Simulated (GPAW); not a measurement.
## O K ELNES/XANES of InHO2 (Pnnm) from DFT

Aim: the near-edge shape at the O K edge of InHO2 (Pnnm), and what the core hole does to it.

Program: GPAW 26.7.0. Level of theory: X-ray absorption from dipole matrix elements to empty bands, plane-wave PAW LDA. Results are calculated unless marked as measured.

### Step 1. Starting point

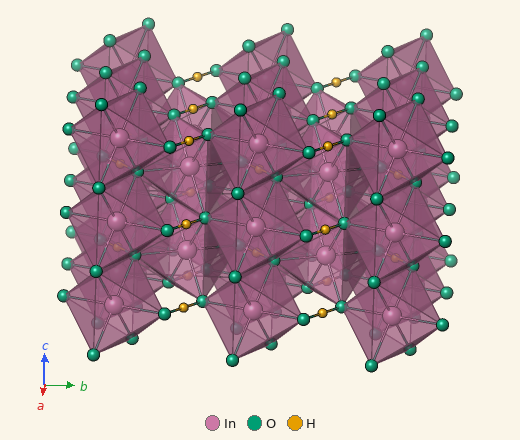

The cell as given, slightly off an axis (indium pink, oxygen teal, hydrogen orange). 2×2×2 cells are drawn. Some periodic images of atoms are drawn too.

Coordinates:

```
In O H
1.0
     4.52393    0.00000    0.00000
     0.00000    5.28058    0.00000
     0.00000    0.00000    3.28851
In O H
2 4 2
Direct
  0.00000 0.00000 0.00000
  0.50000 0.50000 0.50000
  0.77966 0.63063 0.00000
  0.22034 0.36937 0.00000
  0.72034 0.13063 0.50000
  0.27966 0.86937 0.50000
  0.00000 0.50000 0.00000
  0.50000 0.00000 0.50000
```

### Step 2. Ground state of the crystal

The ground state comes first: it tells whether the system has a gap, which decides how the excited electron is treated.

Contents of scf.py:

```python
import numpy as np
from ase import Atoms
from ase.parallel import parprint, paropen
from gpaw import GPAW, PW, FermiDirac, Mixer, MixerDif, setup_paths
from gpaw.test import gen
setup_paths.insert(0, '.')
gen('O', name='nch1s', xcname='LDA', corehole=(1, 0, 0), write_xml=True)
from gpaw.mpi import world
world.barrier()

atoms = Atoms('In2O4H2',
    cell=[[4.52393272, 0, 0],
     [0, 5.28057867, 0],
     [0, 0, 3.28850539]],
    scaled_positions=[[0, 0, 0],
     [0.5, 0.5, 0.5],
     [0.77965593, 0.63063137, 0],
     [0.22034407, 0.36936863, 0],
     [0.72034407, 0.13063137, 0.5],
     [0.27965593, 0.86936863, 0.5],
     [0, 0.5, 0],
     [0.5, 0, 0.5]],
    pbc=True)
atoms.calc = calc = GPAW(legacy_gpaw=True, mode=PW(500, force_complex_dtype=True), xc='LDA', setups={2: 'nch1s'},
    kpts={'size': (6, 5, 8), 'gamma': True}, occupations=FermiDirac(0.05),
    charge=0, mixer=Mixer(0.1, 5, 50), maxiter=150,
    convergence={'density': 0.0001, 'eigenstates': 1e-6}, txt='scf.txt')
energy = atoms.get_potential_energy() + calc.get_reference_energy()
ef = calc.get_fermi_level()
out = dict(energy=energy, fermi=ef, forces=atoms.get_forces().tolist())
parprint(f'all-electron energy {energy:.4f} eV, Fermi level {ef:.4f} eV')
ev = np.array([[calc.get_eigenvalues(k, s) for k in range(len(calc.get_ibz_k_points()))] for s in range(calc.get_number_of_spins())])
out['homo'], out['lumo'], out['counts'] = ev[ev < ef].max(), ev[ev > ef].min(), sorted(set((ev < ef).sum((0, 2)).tolist()))
out['filled'] = (ev[:, 0] < ef).sum(1).tolist()
import json
with paropen('out.json', 'w') as f:
    json.dump(out, f)
```

Started as:

```
$ OMP_NUM_THREADS=1 mpirun -n 4 gpaw python scf.py
```

Numbers of over 12 decimals in the logs are rounded to 6 here.

Output:

```text
Input parameters:
  convergence: {density: 0.0001,
                eigenstates: 1e-06}
  kpts: {gamma: True,
         size: (6, 5, 8)}
  maxiter: 150
  mixer: {backend: pulay,
          beta: 0.1,
          method: separate,
          nmaxold: 5,
          weight: 50}
  mode: {ecut: 500.0,
         force_complex_dtype: True,
         name: pw}
  occupations: {fixmagmom: False,
                name: fermi-dirac,
                width: 0.05}
  setups: {2: nch1s}

Initialize ...

[... PAW data sets ...]

Reference energy: -327804.471033  # eV

Spin-paired calculation

[... convergence settings ...]
Symmetries present (total): 2
  [... symmetry matrices ...]

240 k-points: 6 x 5 x 8 Monkhorst-Pack grid + [1/12,0.000000,1/16]
80 k-points in the irreducible part of the Brillouin zone
       k-points in crystal coordinates                weights
   0:     0.00000000    0.00000000    0.00000000          1/240
   1:     0.00000000    0.00000000    0.12500000          2/240
   2:     0.00000000    0.00000000    0.25000000          2/240
   3:     0.00000000    0.00000000    0.37500000          2/240
   4:     0.00000000    0.00000000    0.50000000          1/240
   5:     0.00000000    0.20000000    0.00000000          2/240
   6:     0.00000000    0.20000000    0.12500000          4/240
   7:     0.00000000    0.20000000    0.25000000          4/240
   8:     0.00000000    0.20000000    0.37500000          4/240
   9:     0.00000000    0.20000000    0.50000000          2/240
          ...
  79:     0.50000000    0.40000000    0.50000000          2/240

Wave functions: Plane wave expansion
  Cutoff energy: 500.000 eV
  Number of coefficients (min, max): 1968, 2028
  Pulay-stress correction: 0.000000 eV/Ang^3 (de/decut=0.000000)
  Using FFTW library
  Wavefunction extrapolation:
    Improved wavefunction reuse through dual PAW basis

Occupation numbers: Fermi-Dirac:
  width: 0.0500  # eV

Eigensolver
   Davidson(niter=2)

Densities:
  Coarse grid: 24*28*18 grid
  Fine grid: 48*56*36 grid
  Total Charge: 0.000000

Density mixing:
  Method: separate
  Backend: pulay
  Linear mixing parameter: 0.1
  old densities: 5
  Width of damping distribution: 1.1
  Damping of long wavelength oscillations: 50

[... Hamiltonian set-up ...]
Number of atoms: 8
Number of atomic orbitals: 36
Number of bands in calculation: 36
Number of valence electrons: 52
Bands to converge: occupied

... initialized

Initializing position-dependent things.

Density initialized from atomic densities
Creating initial wave functions:
  36 bands from LCAO basis set

Positions:
   0 In     0.000000    0.000000    0.000000    ( 0.0000,  0.0000,  0.0000)
   1 In     2.261966    2.640289    1.644253    ( 0.0000,  0.0000,  0.0000)
   2 O      3.527111    3.330099    0.000000    ( 0.0000,  0.0000,  0.0000)
   3 O      0.996822    1.950480    0.000000    ( 0.0000,  0.0000,  0.0000)
   4 O      3.258788    0.689809    1.644253    ( 0.0000,  0.0000,  0.0000)
   5 O      1.265145    4.590769    1.644253    ( 0.0000,  0.0000,  0.0000)
   6 H      0.000000    2.640289    0.000000    ( 0.0000,  0.0000,  0.0000)
   7 H      2.261966    0.000000    1.644253    ( 0.0000,  0.0000,  0.0000)

Unit cell:
           periodic     x           y           z      points  spacing
  1. axis:    yes    4.523933    0.000000    0.000000    24     0.1885
  2. axis:    yes    0.000000    5.280579    0.000000    28     0.1886
  3. axis:    yes    0.000000    0.000000    3.288505    18     0.1827

  Lengths:   4.523933   5.280579   3.288505
  Angles:   90.000000  90.000000  90.000000

Effective grid spacing dv^(1/3) = 0.1866

iter:   1   -52.954461
iter:   2   -50.471904   -1.17  -0.93
iter:   3   -47.999508   -0.72  -1.04
iter:   4   -47.894931   -2.43  -1.41
iter:   5   -47.860723   -2.73  -1.77
iter:   6   -47.862563   -3.21  -2.59
iter:   7   -47.854889c  -3.85  -2.41
iter:   8   -47.854695c  -4.67  -3.02
iter:   9   -47.854783c  -5.17  -3.35
iter:  10   -47.854649c  -5.45  -3.38
iter:  11   -47.854653c  -6.13c -4.03c

Converged after 11 iterations.

Dipole moment: (0.000000, -0.000000, -0.000000) |e|*Ang

Energy contributions relative to reference atoms: (reference = -327804.471033)

Kinetic:        +72.518456
Potential:      -66.549591
External:        +0.000000
XC:             -53.833626
Entropy (-ST):   -0.000000
Local:           +0.010108
SIC:             +0.000000
--------------------------
Free energy:    -47.854653
Extrapolated:   -47.854653

Showing only first 2 kpts
 Kpt  Band  Eigenvalues  Occupancy
  0    24      4.34826    2.00000
  0    25      4.41791    2.00000
  0    26      6.31749    0.00000
  0    27     11.04502    0.00000

  1    24      4.10279    2.00000
  1    25      4.30041    2.00000
  1    26      7.04428    0.00000
  1    27     11.27619    0.00000

Fermi level: 5.44552

Gap: 1.900 eV
Transition (v -> c):
  (s=0, k=0, n=25, [0.00, 0.00, 0.00]) -> (s=0, k=0, n=26, [0.00, 0.00, 0.00])
No difference between direct/indirect transitions

Forces in eV/Ang:
  0 In    0.00000    0.00000    0.00000
  1 In   -0.00000   -0.00000    0.00000
  2 O    -0.15192    0.08480    0.00000
  3 O     0.15192   -0.08480    0.00000
  4 O     0.15192    0.08480    0.00000
  5 O    -0.15192   -0.08480    0.00000
  6 H     0.00000   -0.00000    0.00000
  7 H     0.00000    0.00000    0.00000
Scalar-relativistic atomic LDA calculation for O (Oxygen, Z=8)
Core hole in 1s state (1s occupation: 2.0)
300 radial gridpoints.
|------------------------------------------------|
|------------------------------------------------|
[... the atom generator's iteration count ...]

Energy contributions:
-------------------------
Kinetic:      +74.266897
XC:            -7.772280
Potential:   -141.018865
-------------------------
Total:        -74.524248

state      eigenvalue         ekin         rmax
-----------------------------------------------
1s^2.0 :   -18.772897    28.821965        0.130
2s^2.0 :    -0.872866     3.204810        0.874
2p^4.0 :    -0.337925     2.553337        0.813
-----------------------------------------------
(units: Bohr and Hartree)

Generating PAW setup
Kinetic energy of the core from tauc = 57.689706
Cutoffs:
rc(s)=1.300
rc(p)=1.130
rc(d)=1.170
rc(vbar)=1.300
rc(comp)=1.260
rc(nct)=1.300

Kinetic energy of the core states: 57.643930
Charge: 0.0
Core electrons: 2.0
Valence electrons: 6.0
Pseudo-core charge: 0.000776
Shape function alpha=6.299
Pseudo-electron charge 5.666261
state    eigenvalue         norm
--------------------------------
2s(2) :    -0.872866     1.079797
*s    :     0.127134
2p(4) :    -0.337925     0.876472
*p    :     0.662075
*d    :     0.000000
--------------------------------

Diagonalizing with gridspacing h=0.050

state   all-electron     PAW
-------------------------------
2s:      -0.872866    -0.873954
2p:      -0.337925    -0.341740
*d:                    0.050276
*f:                    0.077289
-------------------------------
all-electron energy -327852.3257 eV, Fermi level 5.4455 eV
```

Wall time 25 s (4 MPI ranks of Intel Xeon Platinum 8375C at 2.90GHz (Ice Lake), shared host); peak memory 0.23 GiB.

The mesh shows a gap of 1.90 eV, so the hole is first treated in a charged cell, without the excited electron.

### Step 3. Spectrum without a core hole, O atom 3

This cheap baseline ignores the attraction of the hole: it shows the absorber's empty states as they are in the ground state. The data set with a hole of occupation 0 only carries the core orbital.

The absorber has 1 H at 1.21 Å and 3 In at 2.19 Å (distorted tetrahedral, site symmetry m).

Contents of xas.py:

```python
import numpy as np
from ase import Atoms
from ase.parallel import parprint, paropen
from gpaw import GPAW, PW, FermiDirac, Mixer, MixerDif, setup_paths
from gpaw.test import gen
setup_paths.insert(0, '.')
gen('O', name='nch1s', xcname='LDA', corehole=(1, 0, 0), write_xml=True)
from gpaw.mpi import world
world.barrier()

atoms = Atoms('In2O4H2',
    cell=[[4.52393272, 0, 0],
     [0, 5.28057867, 0],
     [0, 0, 3.28850539]],
    scaled_positions=[[0, 0, 0],
     [0.5, 0.5, 0.5],
     [0.77965593, 0.63063137, 0],
     [0.22034407, 0.36936863, 0],
     [0.72034407, 0.13063137, 0.5],
     [0.27965593, 0.86936863, 0.5],
     [0, 0.5, 0],
     [0.5, 0, 0.5]],
    pbc=True)
atoms.calc = calc = GPAW(legacy_gpaw=True, mode=PW(500, force_complex_dtype=True), xc='LDA', setups={2: 'nch1s'},
    kpts={'size': (6, 5, 8), 'gamma': True}, occupations=FermiDirac(0.02),
    charge=0, mixer=Mixer(0.1, 5, 50), maxiter=150,
    convergence={'density': 0.0001, 'eigenstates': 1e-6}, txt='scf.txt')
energy = atoms.get_potential_energy() + calc.get_reference_energy()
ef = calc.get_fermi_level()
out = dict(energy=energy, fermi=ef, forces=atoms.get_forces().tolist())
parprint(f'all-electron energy {energy:.4f} eV, Fermi level {ef:.4f} eV')
ev = np.array([[calc.get_eigenvalues(k, s) for k in range(len(calc.get_ibz_k_points()))] for s in range(calc.get_number_of_spins())])
out['homo'], out['lumo'], out['counts'] = ev[ev < ef].max(), ev[ev > ef].min(), sorted(set((ev < ef).sum((0, 2)).tolist()))
out['filled'] = (ev[:, 0] < ef).sum(1).tolist()

from ase.units import Ha
from gpaw.xas import dipole_matrix_elements
nb = int(calc.get_number_of_electrons() / 2) + 50
top, nb = nb, nb + 8 + nb // 12
nscf = calc.fixed_density(kpts={'size': (5, 4, 7), 'gamma': True}, nbands=nb,
    convergence={'bands': top, 'eigenstates': 5e-3}, maxiter=60, txt='nscf.txt')
cell = atoms.cell.array
ops = [cell.T @ U.T @ np.linalg.inv(cell.T) for U in nscf.wfs.kd.symmetry.op_scc]
filled = [26]  # bands filled in the ground state, by spin
E = np.arange(-25, 34, 0.1)
fwhm = np.interp(E, [4, 25], [0.9, 3.5])
Y, X, zero, highest = 0, 0, 1e9, 1e9
for spin in range(nscf.get_number_of_spins()):
    wfs = nscf.wfs
    mine = wfs.bd.get_slice()  # this rank's bands
    A = dipole_matrix_elements(wfs.setups[2])
    eps = np.zeros((wfs.kd.nibzkpts, nb))
    d = np.zeros((3, A.shape[1], wfs.kd.nibzkpts, nb), complex)
    for kpt in wfs.kpt_u:
        if kpt.s == spin and 2 in kpt.P_ani:
            eps[kpt.k, mine] = kpt.eps_n * Ha
            d[:, :, kpt.k, mine] = (kpt.weight * wfs.nspins / 2) ** 0.5 * np.inner(A, kpt.P_ani[2])
    world.sum(eps)
    world.sum(d)
    T = np.einsum('amkn,bmkn->abkn', d, d.conj()).real
    T = sum(np.einsum('ai,ijkn,bj->abkn', R, T, R) for R in ops) / len(ops)
    empty = np.ones_like(eps, bool) & (np.arange(nb) >= filled[spin])
    zero, highest = min(zero, eps[empty].min()), min(highest, eps[:, top - 1].min())
    lines = [(eps, T, empty)] if spin == 0 else lines + [(eps, T, empty)]
for eps, T, empty in lines:
    f = np.einsum('aakn->akn', T).reshape(3, -1)
    x = eps.ravel() - zero
    w = np.interp(x, E, fwhm) / 2.35482
    g = np.exp(-0.5 * ((E[:, None] - x) / w) ** 2) / (w * (2 * np.pi) ** 0.5)
    Y = Y + (f * empty.ravel()) @ g.T
    X = X + (f * ~empty.ravel()) @ g.T
out.update(E=E.round(2).tolist(), xas=Y.tolist(), xes=X.tolist(), zero=zero, valid=highest - zero, nk=len(eps), nb=nb)
for i in range(0, len(E), 10):
    parprint(f'{E[i]:7.2f}', *(f'{v:10.3e}' for v in Y[:, i]))
import json
with paropen('out.json', 'w') as f:
    json.dump(out, f)
```

Started as:

```
$ OMP_NUM_THREADS=1 mpirun -n 4 gpaw python xas.py
```

Output:

```text
Input parameters:
  convergence: {density: 0.0001,
                eigenstates: 1e-06}
  kpts: {gamma: True,
         size: (6, 5, 8)}
  maxiter: 150
  mixer: {backend: pulay,
          beta: 0.1,
          method: separate,
          nmaxold: 5,
          weight: 50}
  mode: {ecut: 500.0,
         force_complex_dtype: True,
         name: pw}
  occupations: {fixmagmom: False,
                name: fermi-dirac,
[...]
*p    :     0.662075
*d    :     0.000000
--------------------------------

Diagonalizing with gridspacing h=0.050

state   all-electron     PAW
-------------------------------
2s:      -0.872866    -0.873954
2p:      -0.337925    -0.341740
*d:                    0.050276
*f:                    0.077289
-------------------------------
all-electron energy -327852.3257 eV, Fermi level 4.9197 eV
[...]
32.00  6.641e-05  8.450e-05  6.599e-05
  33.00  6.716e-05  7.227e-05  6.756e-05
[key lines of the parts left out:]
Converged after 11 iterations.
Dipole moment: (0.000000, 0.000000, -0.000000) |e|*Ang
Free energy:    -47.854653
Fermi level: 4.91972
```

Run time: 39 s. Hardware: 4 MPI ranks; peak memory 0.32 GiB; 2.6 min of CPU time.

The O K spectrum, O atom 3, no core hole (energy from the lowest empty level; intensity scaled to a mean of 1 over the first 20 eV; polarised curves are means over the symmetry-equivalent atoms):

| E (eV) | isotropic | ε ∥ x | ε ∥ y | ε ∥ z |
| --- | --- | --- | --- | --- |
| -2.0 | 0.00 | 0.00 | 0.00 | 0.00 |
| -0.5 | 0.00 | 0.00 | 0.00 | 0.00 |
| 1.0 | 0.09 | 0.12 | 0.08 | 0.07 |
| 2.5 | 0.42 | 0.47 | 0.33 | 0.46 |
| 4.0 | 1.79 | 1.19 | 1.69 | 2.49 |
| 5.5 | 0.67 | 0.46 | 0.63 | 0.92 |
| 7.0 | 1.06 | 0.59 | 0.94 | 1.65 |
| 8.5 | 2.22 | 1.62 | 2.33 | 2.71 |
| 10.0 | 1.74 | 1.79 | 2.09 | 1.36 |
| 11.5 | 1.74 | 2.93 | 1.56 | 0.72 |
| 13.0 | 1.42 | 2.62 | 1.21 | 0.42 |
| 14.5 | 0.67 | 0.76 | 0.70 | 0.55 |
| 16.0 | 0.58 | 0.46 | 0.62 | 0.66 |
| 17.5 | 0.46 | 0.43 | 0.52 | 0.42 |
| 19.0 | 0.45 | 0.50 | 0.45 | 0.41 |
| 20.5 | 0.46 | 0.50 | 0.43 | 0.43 |
| 22.0 | 0.53 | 0.55 | 0.52 | 0.51 |
| 23.5 | 0.68 | 0.67 | 0.66 | 0.71 |
| 25.0 | 0.89 | 0.74 | 0.79 | 1.12 |
| 26.5 | 1.05 | 0.78 | 0.88 | 1.50 |
| 28.0 | 1.00 | 0.78 | 0.96 | 1.27 |
| 29.5 | 0.86 | 0.75 | 1.06 | 0.77 |
| 31.0 | 0.83 | 0.75 | 1.07 | 0.68 |

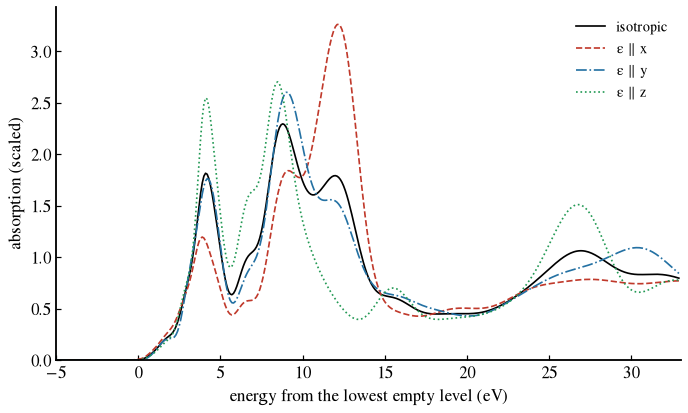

The O K edge, O atom 3, no core hole: main maxima at 4.1, 8.8 and 12.0 eV.

Main maxima below 24 eV (height): 4.1 eV (1.82), 8.8 eV (2.30) and 12.0 eV (1.79). A K edge sees empty p states on the absorber.

The same matrix elements for filled bands give the O K emission of O atom 3 (ground-state approximation; energy from the lowest empty level, largest value 1):

| E (eV) | emission |
| --- | --- |
| -24.0 | 0.00 |
| -22.5 | 0.00 |
| -21.0 | 0.00 |
| -19.5 | 0.00 |
| -18.0 | 0.00 |
| -16.5 | 0.00 |
| -15.0 | 0.00 |
| -13.5 | 0.03 |
| -12.0 | 0.00 |
| -10.5 | 0.00 |
| -9.0 | 0.00 |
| -7.5 | 0.28 |
| -6.0 | 0.18 |
| -4.5 | 0.41 |
| -3.0 | 0.68 |
| -1.5 | 0.19 |
| 0.0 | 0.00 |
| 1.5 | 0.00 |
| 3.0 | 0.00 |

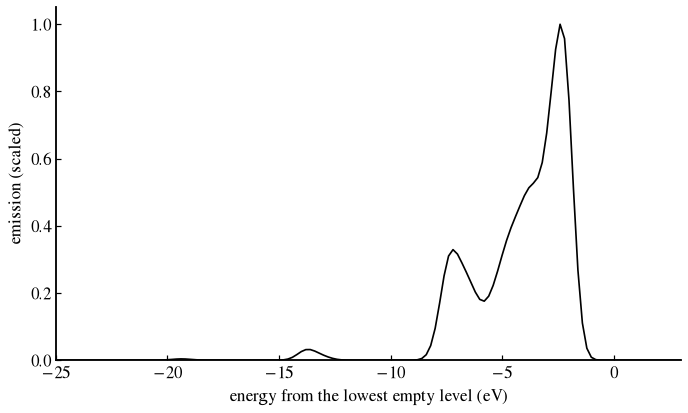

X-ray emission from the filled bands.

Emission maxima: -7.2 eV (0.33) and -2.4 eV (1.00).

### Step 4. Supercell without a hole, the energy reference

The photon energy needs a difference of total energies, so the cell and mesh of the coming hole run are first run without a hole.

scf.py, as its differences from that of step 2:

```diff
@@ -10,17 +10,25 @@
 
-atoms = Atoms('In2O4H2',
-    cell=[[4.52393272, 0, 0],
-     [0, 5.28057867, 0],
-     [0, 0, 3.28850539]],
+atoms = Atoms('In4O8H4',
+    cell=[[-4.52393272, 0, -3.28850539],
+     [4.52393272, 0, -3.28850539],
+     [0, -5.28057867, -3.28850539]],
     scaled_positions=[[0, 0, 0],
-     [0.5, 0.5, 0.5],
-     [0.77965593, 0.63063137, 0],
-     [0.22034407, 0.36936863, 0],
-     [0.72034407, 0.13063137, 0.5],
-     [0.27965593, 0.86936863, 0.5],
-     [0, 0.5, 0],
-     [0.5, 0, 0.5]],
+     [0.5, 0.5, 0],
+     [0.75, 0.25, 0.5],
+     [0.25, 0.75, 0.5],
+     [0.92548772, 0.70514365, 0.36936863],
+     [0.42548772, 0.20514365, 0.36936863],
+     [0.07451228, 0.29485635, 0.63063137],
+     [0.57451228, 0.79485635, 0.63063137],
+     [0.45514365, 0.17548772, 0.86936863],
+     [0.95514365, 0.67548772, 0.86936863],
+     [0.04485635, 0.32451228, 0.13063137],
+     [0.54485635, 0.82451228, 0.13063137],
+     [0.25, 0.25, 0.5],
+     [0.75, 0.75, 0.5],
+     [0.5, 0, 0],
+     [0, 0.5, 0]],
     pbc=True)
-atoms.calc = calc = GPAW(legacy_gpaw=True, mode=PW(500, force_complex_dtype=True), xc='LDA', setups={2: 'nch1s'},
-    kpts={'size': (6, 5, 8), 'gamma': True}, occupations=FermiDirac(0.05),
+atoms.calc = calc = GPAW(legacy_gpaw=True, mode=PW(500, force_complex_dtype=True), xc='LDA', setups={4: 'nch1s'},
+    kpts={'size': (4, 4, 4), 'gamma': True}, occupations=FermiDirac(0.02),
     charge=0, mixer=Mixer(0.1, 5, 50), maxiter=150,
```

Started as:

```
$ OMP_NUM_THREADS=1 mpirun -n 4 gpaw python scf.py
```

Output:

```text
Input parameters:
  convergence: {density: 0.0001,
                eigenstates: 1e-06}
  kpts: {gamma: True,
         size: (4, 4, 4)}
  maxiter: 150
  mixer: {backend: pulay,
          beta: 0.1,
          method: separate,
          nmaxold: 5,
          weight: 50}
  mode: {ecut: 500.0,
         force_complex_dtype: True,
         name: pw}
  occupations: {fixmagmom: False,
                name: fermi-dirac,
[...]
<dir> UserWarning: Initial realspace grid (30,30,35) inconsistent with symmetries.
  warnings.warn(
<dir> UserWarning: Using symmetrized grid: (35,35,35).

  warnings.warn('Using symmetrized grid: ({},{},{}).\n'.format(*N_c))
<dir> UserWarning: Initial realspace grid (30,30,35) inconsistent with symmetries.
  warnings.warn(
<dir> UserWarning: Using symmetrized grid: (35,35,35).

  warnings.warn('Using symmetrized grid: ({},{},{}).\n'.format(*N_c))
all-electron energy -655704.6578 eV, Fermi level 4.9197 eV
[key lines of the parts left out:]
Converged after 12 iterations.
Dipole moment: (0.000000, 0.000000, 0.000000) |e|*Ang
Free energy:    -95.715718
Fermi level: 4.91974
```

The job ended after 46 s (4 MPI ranks; peak memory 0.33 GiB; 3 min of CPU time).

Reference energy: -655704.658 eV with the cores included.

(Part 1 of 2 ends here.)

[Banner, clock and machine lines of the logs are left out without a mark of their own.]

[Logs are printed without paths, hosts, clocks, repeated set-up lines and the standing remarks that a program may print on its own settings, such as how far it seeks lower states.]

[Hosts, paths, dates, database ids (printed as entryN), source tags and the programs' standing remarks are cut or masked in the printed files.]

[Lists of maxima count a maximum above −3 eV only where it reaches 4 % of the highest in the window and stands out from its surroundings by 2 % of it (1.5 % where it reaches 55 %); shoulders and weaker maxima are passed over, and of the rest the first, up to two pre-edge ones and the few strongest are named.]
